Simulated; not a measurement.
# Li interstitial in LiF: how the atoms around it move

A Li interstitial in LiF, a crystal with space group Fm3̄m: charge state +1, in a supercell of 55 atoms. The atoms were relaxed with PBEsol.

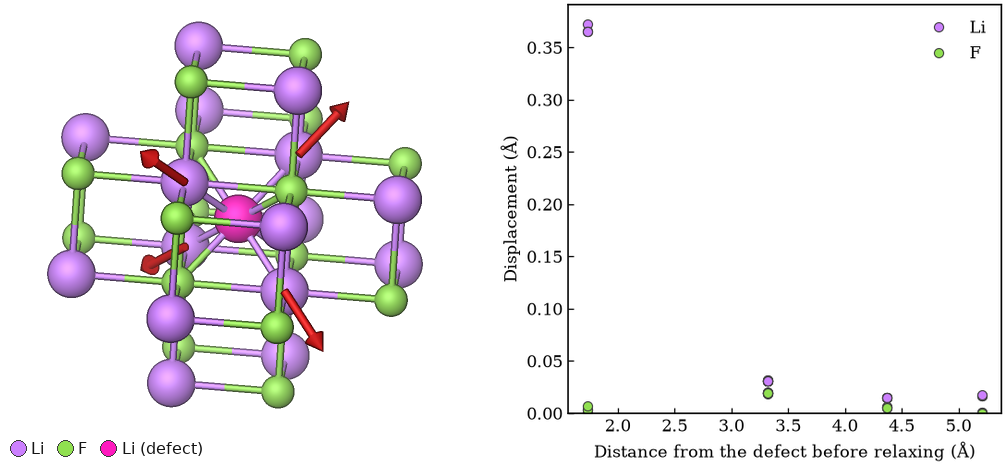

Left: the surroundings of the defect before relaxing, with arrows 4 times as long as the displacements. Right: how far each other atom moves.

The nearest neighbours of the Li atom are four F and four Li. Their distance from it grows from 1.73 to 1.92 Å on average. They don't all do so alike: afterwards they lie between 1.73 and 2.10 Å away. The largest displacement of another atom is 0.37 Å; beyond 4.2 Å, half the shortest distance between a defect and its periodic image, no atom moves by more than 0.02 Å.

Cost of the run (relaxation of atoms, PBEsol, Li28F27, 55 atoms, charge +1, k-mesh 1×1×1, cutoff 420 eV): 19 s of wall time on 4 threads of Intel Xeon Platinum 8375C at 2.90GHz (Ice Lake), shared host.
